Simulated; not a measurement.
# Fe on a Ga site in GaN, part 3 of 4

Aim: make an Fe on a Ga site in a supercell of 16 atoms of GaN, relax it, in the charges 0, -1, and find its formation energy, moment and surroundings.

DFT PBE, scalar-relativistic, plane waves, PAW. Earlier steps stand in the parts before.

## (8) More of the same log: Fe on a Ga site (b), charge -1, atoms relaxed at the host's cell

The COD entry's cell or inner coordinates are ideal or old and differ from later refinements, so a difference from it is no clean test against experiment.

Output, continued:

```text
SCF iter   5: F=—  HF=-34027.521435 eV  |F-HF|=—  |Δ(HF+E_count)|=   2.51e-8  Δρ=2.68e-6 (↑1.14e-6 ↓2.68e-6)  dr2=1.28e-8  dr2_m=4.55e-9  M=4.074 μB ∫|m|=4.085 μB  β_m=0.80  ethr=1.17e-10  ⟨swp⟩=2.0  Hψ=4650  notcnv=0
SCF iter   6: F=-34027.521435 eV  HF=-34027.521435 eV  |F-HF|=2.06e-8  |Δ(HF+E_count)|=   1.92e-8  Δρ=2.81e-6 (↑4.82e-7 ↓2.81e-6)  dr2=2.35e-8  dr2_m=3.48e-9  M=4.074 μB ∫|m|=4.085 μB  ethr=8.65e-12  ⟨swp⟩=6.0  Hψ=16016  notcnv=0
SCF 4 converged in 6 iterations: F = -34027.521435 eV  dr2 = 2.35e-8
relax step   4: F+E_penalty+E_count = -34027.52143465 eV  Δ(F+E_penalty+E_count) = -4.717e-6 eV  max|allowed force component| = 2.678e-2 eV/Å  Δτ_max = 0.0000 Å  (6 SCF iters, accepted)
SCF iter   1: F=—  HF=-34027.521560 eV  |F-HF|=—  |Δ(HF+E_count)|=         —  Δρ=1.46e-4 (↑1.11e-4 ↓1.46e-4)  dr2=3.39e-5  dr2_m=1.18e-5  M=4.074 μB ∫|m|=4.085 μB  β_m=0.65  ethr=2.52e-7  ⟨swp⟩=2.0  Hψ=5374  notcnv=0  defer=324
preconditioner: auto → Resta (q_TF=auto, 2.621 Å⁻¹)  ε∞=5.2  [insulator: Δε(μ)=0.020 eV  Ē_g=15.641 eV  σ=0.010 eV  W_gap=0.71  n_scr=58 (ndim 8)  ℏωp=32.0 eV  f_vac=0.007  D(μ)=8.13/eV (n_scr^D=70)  ε∞_Penn≈5.2]
spin=Collinear: Resta preconditioning applied to the charge; magnetization (m = ρ↑ − ρ↓) channel mixes plain (no charge-response kernel on spin).
SCF iter   2: F=—  HF=-34027.521533 eV  |F-HF|=—  |Δ(HF+E_count)|=   2.68e-5  Δρ=6.06e-5 (↑5.01e-5 ↓6.06e-5)  dr2=7.17e-6  dr2_m=2.03e-6  M=4.074 μB ∫|m|=4.085 μB  β_m=0.59  ethr=2.29e-8  ⟨swp⟩=2.0  Hψ=5054  notcnv=0  defer=324
SCF iter   3: F=—  HF=-34027.521537 eV  |F-HF|=—  |Δ(HF+E_count)|=   4.21e-6  Δρ=2.73e-5 (↑2.00e-5 ↓2.73e-5)  dr2=1.50e-6  dr2_m=4.33e-7  M=4.074 μB ∫|m|=4.085 μB  β_m=0.65  ethr=4.85e-9  ⟨swp⟩=2.0  Hψ=4650  notcnv=0  defer=324
SCF iter   4: F=—  HF=-34027.521539 eV  |F-HF|=—  |Δ(HF+E_count)|=   1.21e-6  Δρ=1.43e-5 (↑4.12e-6 ↓1.43e-5)  dr2=5.86e-7  dr2_m=8.03e-8  M=4.074 μB ∫|m|=4.085 μB  β_m=0.83  ethr=1.02e-9  ⟨swp⟩=2.0  Hψ=4651  notcnv=0  defer=324
SCF iter   5: F=—  HF=-34027.521539 eV  |F-HF|=—  |Δ(HF+E_count)|=   5.72e-7  Δρ=5.48e-6 (↑5.48e-6 ↓3.36e-6)  dr2=6.54e-8  dr2_m=1.42e-8  M=4.074 μB ∫|m|=4.085 μB  β_m=0.87  ethr=3.96e-10  ⟨swp⟩=2.0  Hψ=4651  notcnv=0  defer=324
SCF iter   6: F=-34027.521539 eV  HF=-34027.521539 eV  |F-HF|=4.39e-8  |Δ(HF+E_count)|=   8.16e-9  Δρ=3.01e-6 (↑2.75e-6 ↓3.01e-6)  dr2=5.15e-8  dr2_m=2.97e-10  M=4.074 μB ∫|m|=4.085 μB  ethr=4.42e-11  ⟨swp⟩=9.4  Hψ=17390  notcnv=0
SCF 5 converged in 6 iterations: F = -34027.521539 eV  dr2 = 5.15e-8
relax step   5: F+E_penalty+E_count = -34027.52153923 eV  Δ(F+E_penalty+E_count) = -1.046e-4 eV  max|allowed force component| = 5.134e-3 eV/Å  Δτ_max = 0.0019 Å  (6 SCF iters, accepted)
SCF converged after 6 iterations
Magnetization: 4.0741 μB (76.0370 up, 71.9630 down)
Absolute magnetization: 4.0853 μB (∫|ρ↑−ρ↓|, with the PAW one-centre terms)
Spin contamination: 0.0219 ħ² per cell (⟨S²⟩ above its minimum at these occupations)
Per-site moments (μB) at R_I (Å): [(3.031262588297681, 0.8299573047443088), (0.005287805231425547, 0.8005513581934015), (0.0052875158309241815, 0.800555349072736), (0.005287767875539635, 0.8005593879079652), (0.00539440870396388, 0.8021085142683827), (0.0053940196537015685, 0.8021108960093462), (0.005394709829236924, 0.8020996243977264), (0.00013357627279238332, 0.8104928348616663), (0.06131051686204563, 0.8020996243977264), (0.005134850084498591, 0.8104928348616663), (0.0051355267449863596, 0.8104999399886029), (0.005134969271492412, 0.8104971478980242), (0.0861237994065592, 0.8005530576959612), (0.0861229204236269, 0.8005513581934015), (0.08612640139464688, 0.8005554966912181), (0.0023593431394942155, 0.8149268352654557)]
Free energy (F): -34027.521539 eV
Harris-Foulkes:  -34027.521539 eV  (|F-HF|=4.39e-8)
Internal energy: -34027.521121 eV  (E = F + TS)
E sigma→0 (E₀):  -34027.521330 eV
Entropy (-TS):   -0.000418 eV (-0.026 meV/atom)
Fermi energy:    11.753085 eV
--- Per-component energies (eV) ---
  E_band       = -390.752467
  E_kinetic    = 2212.387674
  E_local      = -16758.714825  (includes V_loc(G=0)·N_el)
  E_nonlocal   = 3595.767100
  E_hartree    = 7558.456505
  E_xc         = -1085.027949
  E_vxc        = -1173.982569  (∫ρ·V_xc dr)
  E_paw        = -16338.958174  (= ΣΔE_a)
  E_vpaw       = -3383.138078  (= ΣTr[D̂ρ^β])
  E_aug_tail   = 0.001560  (compensation charges beyond the density's cutoff)
  E_ewald      = -13211.433012
  E_smearing   = -0.000418  (= −TS)
  E_closure    = 0.000000  (closes the sum)
  E_deformation_potential = -17.607970  (in the stress; not in F)
  Σ components = -34027.521539   (vs F -34027.521539, Δ=0.00e0)
--- Forces (eV/Å), atoms counted from 1 ---
  atom   1  Fe     0.00016748     0.00009846     0.00513312
  atom   2  Ga    -0.00087903    -0.00052535     0.00098853
  atom   3  Ga    -0.00002072     0.00110929     0.00007892
  atom   4  Ga     0.00082458    -0.00081591     0.00035443
  atom   5  Ga     0.00152235    -0.00015536    -0.00190271
  atom   6  Ga     0.00011563     0.00133203    -0.00197643
  atom   7  Ga    -0.00140381    -0.00049035    -0.00167199
  atom   8  Ga    -0.00015414    -0.00026193     0.00111550
  atom   9  N      0.00024435     0.00016447     0.00101439
  atom  10  N      0.00209347     0.00127242    -0.00058951
  atom  11  N     -0.00007219    -0.00233074    -0.00058302
  atom  12  N     -0.00209444     0.00108702    -0.00068499
  atom  13  N      0.00122684    -0.00087221    -0.00041408
  atom  14  N      0.00003372     0.00151533    -0.00051218
  atom  15  N     -0.00148334    -0.00131540    -0.00038074
  atom  16  N     -0.00011973     0.00018842     0.00002431
  max |Σ_I F_I| component: 6.46e-6 eV/Å
--- Charged-cell corrections in eV (Makov–Payne, q = -1.000 e, ε = [10.493, 10.493, 11.689]) ---
  F (periodic)     = -34027.521539  (uncorrected; the corrections below are reported, never added to it)
  E_corr1          = +0.326742  (monopole, q²α_M/2ε̄L, of the cell on which ε is isotropic)
  F Makov-Payne    = -34027.194798  (F + E_corr1; no measured alignment; for a localised charge, not one spread in a band: unchecked)
  no potential alignment in this run, which stands beside a crystal: run the host's input off dft write-host-input, and read the two finished runs by dft place-levels (neither reads a slab, a wire or a sheet, whose cell leaves a vacuum)
--- Band table (eV; the first three rows and the last of 28) ---
  k-point 0 ↑: bands = ["-77.6872", "-43.7590", "-43.7589", "-43.7459", "-6.3266", "-5.6345", "-5.6344", "-5.6096", "-5.4960", "-5.3113", "-5.3077", "-5.3077", "-4.2395", "-4.2395", "-4.2293", "-4.2140", "-4.2139", "-4.0992", "-4.0891", "-4.0891", "-4.0577", "-4.0559", "-4.0559", "-4.0346", "-4.0116", "-4.0116", "-3.9687", "-3.9687", "-3.9471", "-3.9471", "-3.9429", "-3.9261", "-3.9014", "-3.9014", "-3.8708", "-3.8708", "-3.8493", "-3.8365", "-3.8365", "-3.8093", "-2.7838", "-2.7838", "-2.7567", "-2.4951", "-2.2357", "-2.1507", "-2.1506", "2.5548", "2.9348", "2.9350", "3.3333", "4.0850", "4.0850", "5.0331", "5.2162", "5.2162", "6.0388", "6.6288", "6.6289", "6.6869", "7.0015", "7.0307", "7.0308", "7.2630", "7.2630", "8.0977", "8.0977", "8.2987", "8.4094", "8.9165", "8.9166", "9.4451", "9.4453", "10.2751", "10.8652", "10.8652", "11.1809", "13.5193", "14.3843", "14.3844", "14.5651", "15.0393", "15.0394", "15.5613", "15.6058", "15.6061", "16.1402", "17.7801", "17.7802", "18.3858", "18.6438", "19.2035"]
  k-point 1 ↑: bands = ["-77.6872", "-43.7590", "-43.7589", "-43.7459", "-6.1098", "-5.7328", "-5.6274", "-5.5774", "-5.4842", "-5.3465", "-5.3080", "-5.3003", "-4.2280", "-4.2216", "-4.2031", "-4.1987", "-4.1870", "-4.1062", "-4.0872", "-4.0745", "-4.0564", "-4.0387", "-4.0357", "-4.0233", "-4.0147", "-3.9986", "-3.9832", "-3.9689", "-3.9632", "-3.9585", "-3.9458", "-3.9350", "-3.9166", "-3.9115", "-3.8923", "-3.8725", "-3.8706", "-3.8592", "-3.8376", "-3.8292", "-3.5026", "-2.8973", "-2.8371", "-2.4144", "-2.0946", "-2.0383", "-2.0076", "2.8725", "3.3646", "3.3894", "3.9065", "4.2399", "4.5835", "4.8684", "5.1680", "5.4056", "5.7377", "5.8790", "6.0066", "6.7862", "6.8123", "7.0418", "7.0470", "7.2382", "7.4076", "7.4537", "7.6303", "7.8355", "8.1415", "8.4106", "8.7367", "9.4254", "9.6164", "10.0108", "10.2515", "10.7219", "12.7070", "14.1484", "14.7228", "15.2870", "15.3001", "15.4583", "15.5421", "15.7009", "16.1799", "16.2610", "16.7833", "17.4278", "17.5782", "17.6621", "18.2871", "18.7891"]
  k-point 2 ↑: bands = ["-77.6872", "-43.7590", "-43.7589", "-43.7459", "-6.1098", "-5.7329", "-5.6273", "-5.5774", "-5.4842", "-5.3465", "-5.3080", "-5.3003", "-4.2280", "-4.2216", "-4.2031", "-4.1987", "-4.1870", "-4.1062", "-4.0872", "-4.0745", "-4.0564", "-4.0387", "-4.0357", "-4.0233", "-4.0147", "-3.9986", "-3.9832", "-3.9688", "-3.9632", "-3.9585", "-3.9458", "-3.9350", "-3.9166", "-3.9115", "-3.8923", "-3.8725", "-3.8707", "-3.8592", "-3.8376", "-3.8292", "-3.5026", "-2.8973", "-2.8371", "-2.4145", "-2.0946", "-2.0383", "-2.0075", "2.8725", "3.3645", "3.3894", "3.9065", "4.2399", "4.5835", "4.8684", "5.1681", "5.4055", "5.7377", "5.8791", "6.0066", "6.7862", "6.8123", "7.0418", "7.0471", "7.2382", "7.4076", "7.4537", "7.6304", "7.8355", "8.1415", "8.4106", "8.7367", "9.4253", "9.6166", "10.0108", "10.2515", "10.7219", "12.7070", "14.1484", "14.7229", "15.2867", "15.3001", "15.4582", "15.5421", "15.7010", "16.1802", "16.2610", "16.7834", "17.4280", "17.5782", "17.6620", "18.2870", "18.7890"]
  k-point 13 ↓: bands = ["-73.9380", "-40.0969", "-40.0968", "-40.0796", "-5.7356", "-5.7049", "-5.5943", "-5.5701", "-5.3362", "-5.2597", "-5.2456", "-5.1980", "-4.2154", "-4.1997", "-4.1978", "-4.1948", "-4.1698", "-4.0813", "-4.0713", "-4.0618", "-4.0552", "-4.0503", "-4.0294", "-4.0288", "-4.0204", "-3.9929", "-3.9811", "-3.9622", "-3.9600", "-3.9517", "-3.9356", "-3.9128", "-3.9124", "-3.8973", "-3.8898", "-3.8860", "-3.8664", "-3.8663", "-3.8430", "-3.5720", "-3.4944", "-3.3095", "-2.8033", "-2.7835", "-2.5029", "-2.1484", "-2.1162", "3.3948", "3.6872", "3.9544", "4.0117", "4.5688", "4.7749", "5.0444", "5.1482", "6.0229", "6.0752", "6.3314", "6.6339", "6.7794", "7.0076", "7.2014", "7.2107", "7.5877", "7.7162", "7.7407", "8.0611", "8.1630", "8.2854", "8.3021", "8.5146", "11.7573", "11.8302", "12.6284", "12.7135", "13.0683", "14.3376", "14.5522", "14.6607", "15.7112", "15.7352", "15.8430", "16.0233", "16.2934", "16.5432", "16.5562", "16.5885", "16.9968", "17.1033", "17.6801", "17.8005", "18.1724"]
--- Relaxed structure (5 steps of the walk, 5 accepted, 0 SCFs on fresh bases) ---
  F+E_penalty+E_count = -34027.52153923 eV   max|allowed force component| = 5.134e-3 eV/Å
  atoms:
    - { symbol: Fe, position: [1.000837641687511, 0.16639134734753694, 0.33339223970452114] }
    - { symbol: Ga, position: [0.995403207967677, 0.16932878533300022, 0.8348570515748688] }
    - { symbol: Ga, position: [0.9954215227527549, 0.6649149835176847, 0.33044799063495006] }
    - { symbol: Ga, position: [0.9954143365807905, 0.6649274538357454, 0.8348714302751004] }
    - { symbol: Ga, position: [0.5013640357561133, 0.3322689230924337, 0.1674793328529942] }
    - { symbol: Ga, position: [0.5013646518803718, 0.3322799139048248, 0.6651732608258127] }
    - { symbol: Ga, position: [0.5013640411467547, 0.8345935295913642, 0.1674892056713497] }
    - { symbol: Ga, position: [0.4964680755618583, 0.8330521052600588, 0.6667180503265655] }
    - { symbol: N, position: [0.3868911982346268, 0.16638029238894161, 0.33338153100510576] }
    - { symbol: N, position: [0.3729864085801291, 0.16583709384325013, 0.8331064613574678] }
    - { symbol: N, position: [0.3729950111782985, 0.6666522599708853, 0.3339269654951158] }
    - { symbol: N, position: [0.3729928032514998, 0.666659423315751, 0.8331144425241328] }
    - { symbol: N, position: [0.8726513615294849, 0.3364923637188231, 0.1632846976857475] }
    - { symbol: N, position: [0.8726519328439862, 0.3364997466454377, 0.6736010539882359] }
    - { symbol: N, position: [0.8726528228096382, 0.826189107566337, 0.16329877103533896] }
    - { symbol: N, position: [0.8732692778385033, 0.8330540147679253, 0.666720930242693] }
--- Löwdin populations: 16 sites ---
  site symbol       q [e]    m [muB]
     0     Fe     14.9208     3.3377
     1     Ga     12.3267     0.0139
     2     Ga     12.3267     0.0139
     3     Ga     12.3267     0.0139
     4     Ga     12.3188     0.0136
     5     Ga     12.3188     0.0136
     6     Ga     12.3188     0.0137
     7     Ga     12.2899     0.0006
     8      N      5.8381     0.1135
     9      N      5.7648     0.0065
    10      N      5.7648     0.0065
    11      N      5.7648     0.0065
    12      N      5.8407     0.1498
    13      N      5.8407     0.1498
    14      N      5.8407     0.1498
    15      N      5.7666     0.0035
  spilling = 0.002917 (of n_electrons = 148.000000)
```

Wall time 3.7 min (2 threads of Arm Neoverse V2, shared host); peak memory 0.72 GiB.

Step by step:

```
step  energy from step 1 (eV/cell)  largest force component (eV/Å)
   1                        0.0000                          1.4207
   2                       -0.1113                          0.8482
   3                       -0.1620                          0.0270
   4                       -0.1620                          0.0268
   5                       -0.1622                          0.0051
```

Step 1 is the start. Step 4 solves the same geometry again.

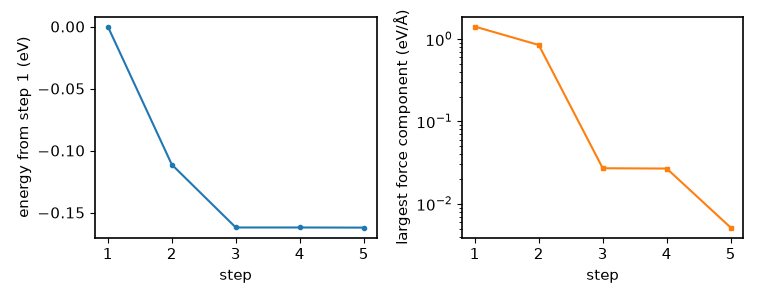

Energy and largest force along the relaxation.

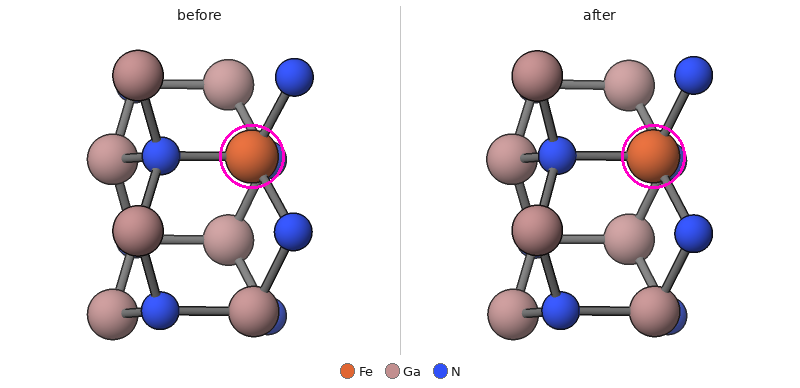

The structure before (left) and after (right), drawn at the same scale. Each atom of the cell is drawn once, at one copy chosen for all pictures, so bonds across the cell's faces may be missing.

The atom that moved most is N9, by 0.08 Å.

The cell's moment is 4.07 μB; within the atoms' spheres the largest parts sit on Fe1 (3.03).

For the maps the cell is shifted so that the defect's site lies at its middle.

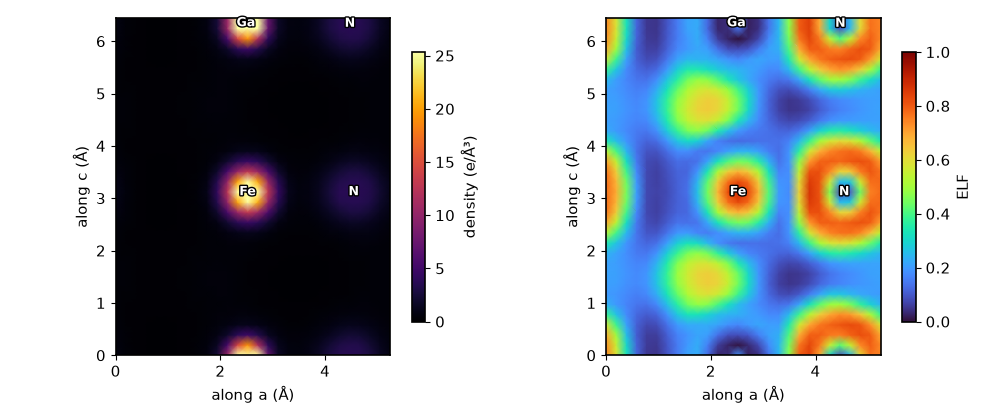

Density (left) and ELF (right) in a lattice plane of the grid's cell (edges 5.24 and 6.44 Å, at 0.499 of the third edge), which holds Fe and Ga and N. Only atoms in the plane are labelled; the density scale stops at 25.34 e/Å³. Both are smooth fields of the valence electrons: close to the nuclei they are not physical.

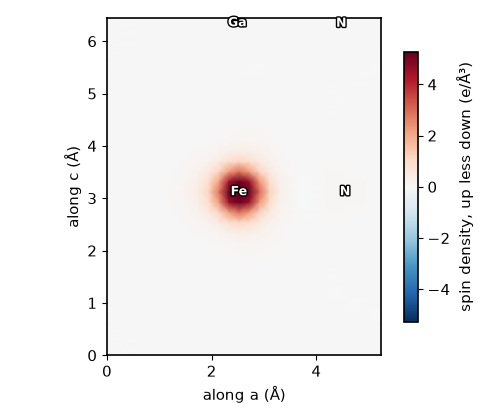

Spin density in a lattice plane of the grid's cell (edges 5.24 and 6.44 Å, at 0.499 of the third edge), which holds Fe and Ga and N.

Maxima of ELF outside the ion cores: 0.86 on the N–Fe line, 0.7 Å from N; 0.86 in the shell around N, 0.6 Å from N; 0.86 on the N–Ga line, 0.7 Å from N.

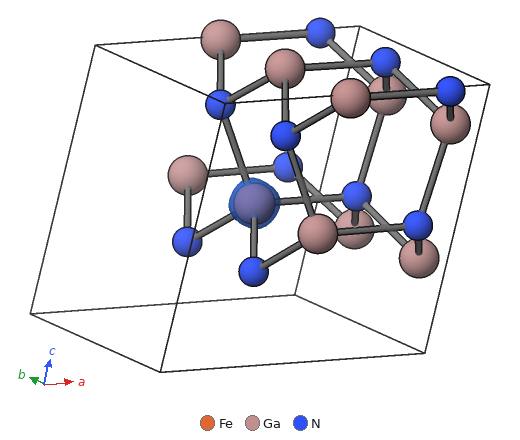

Surfaces of spin density at ±1.966 e/Å³ (blue: more up, orange: more down), with the defect at the middle of the cell.

## (9) Charge -1, second spin start

From the relaxed positions the run starts again with a total moment of 2 μB; the lower of the two states is kept.

The input, input.yaml:

```yaml
crystal:
  lattice:
    - [0.0, 0.0, 5.2430305283]
    - [6.4368577988, 0.0, 0.0]
    - [-3.2184288994, 5.5744823743, 0.0]
  atoms:
    - { symbol: Fe, position: [1.0008376417, 0.1663913473, 0.3333922397], spin: 2.0 }
    - { symbol: Ga, position: [0.995403208, 0.1693287853, 0.8348570516] }
    - { symbol: Ga, position: [0.9954215228, 0.6649149835, 0.3304479906] }
    - { symbol: Ga, position: [0.9954143366, 0.6649274538, 0.8348714303] }
    - { symbol: Ga, position: [0.5013640358, 0.3322689231, 0.1674793329] }
    - { symbol: Ga, position: [0.5013646519, 0.3322799139, 0.6651732608] }
    - { symbol: Ga, position: [0.5013640411, 0.8345935296, 0.1674892057] }
    - { symbol: Ga, position: [0.4964680756, 0.8330521053, 0.6667180503] }
    - { symbol: "N", position: [0.3868911982, 0.1663802924, 0.333381531] }
    - { symbol: "N", position: [0.3729864086, 0.1658370938, 0.8331064614] }
    - { symbol: "N", position: [0.3729950112, 0.66665226, 0.3339269655] }
    - { symbol: "N", position: [0.3729928033, 0.6666594233, 0.8331144425] }
    - { symbol: "N", position: [0.8726513615, 0.3364923637, 0.1632846977] }
    - { symbol: "N", position: [0.8726519328, 0.3364997466, 0.673601054] }
    - { symbol: "N", position: [0.8726528228, 0.8261891076, 0.163298771] }
    - { symbol: "N", position: [0.8732692778, 0.8330540148, 0.6667209302] }
  host:
    lattice:
      - [3.2184288994, 0.0, 0.0]
      - [-1.6092144497, 2.7872411872, 0.0]
      - [0.0, 0.0, 5.2430305283]
    atoms:
      - { symbol: Ga, position: [0.3333333333, 0.6666666667, -0.0008683109] }
      - { symbol: Ga, position: [0.6666666667, 0.3333333333, 0.4991316891] }
      - { symbol: "N", position: [0.3333333333, 0.6666666667, 0.3758683109] }
      - { symbol: "N", position: [0.6666666667, 0.3333333333, 0.8758683109] }
total_charge: -1
basis:
  ecutwfc: 420
  xc_grid: 2
kpoints:
  mp_grid: { grid: [3, 3, 3], shift: [0.0, 0.0, 0.0] }
hamiltonian:
  xc: pbe
scf:
  occupations: { method: gaussian, width: 0.01 }
output:
  forces: true
  stress: false
  eigenvalues: true
  populations: true
  charged_corrections:
    defect_position: [0.99913169, 0.16666667, 0.33333333]
    epsilon: [[10.4932, 0.0, 0.0], [0.0, 10.4932, 0.0], [0.0, 0.0, 11.6886]]
  write_density: true
  write_potential: true
  elf: true
  volumetric_format: npy
magnetization:
  spin_polarized: true
relax:
  adjacent_minimum: "off"
  f_tol: 0.025
  max_steps: 45
```

Command:

```
> dft run input.yaml --threads 2 --pin off --max-ram 5120MiB --backend cpu --events-out ev --progress --plain --runs-dir out
```

Standard output, cut to the lines that bear on the results:

```text
Warning: at least one further symmetry operation maps every atom of the structure, as the run holds it, onto an atom to within 2.01e-5 (fractional), and is not used: no operation is sought that the atoms, as the run holds them, miss by more than 2.00e-5, twice crystal.symmetry.tolerance [...]
Warning: RAYON_NUM_THREADS=2 ignored (pool sized by the plan → 2); use --threads N
[...]
[... 3 set-up lines as earlier in the session ...]
[...]
relax step   1: F+E_penalty+E_count = -34027.52153690 eV  Δ(F+E_penalty+E_count) = +0.000e0 eV  max|allowed force component| = 5.053e-3 eV/Å  Δτ_max = 0.0000 Å  (11 SCF iters, dr2 threshold 1.56e-5 eV, accepted)
[...]
relax step   2: F+E_penalty+E_count = -34027.52153926 eV  Δ(F+E_penalty+E_count) = -2.361e-6 eV  max|allowed force component| = 5.177e-3 eV/Å  Δτ_max = 0.0000 Å  (6 SCF iters, accepted)
SCF converged after 6 iterations
Magnetization: 4.0741 μB (76.0370 up, 71.9630 down)
Absolute magnetization: 4.0853 μB (∫|ρ↑−ρ↓|, with the PAW one-centre terms)
Spin contamination: 0.0219 ħ² per cell (⟨S²⟩ above its minimum at these occupations)
```

[end of part 3 of 4]
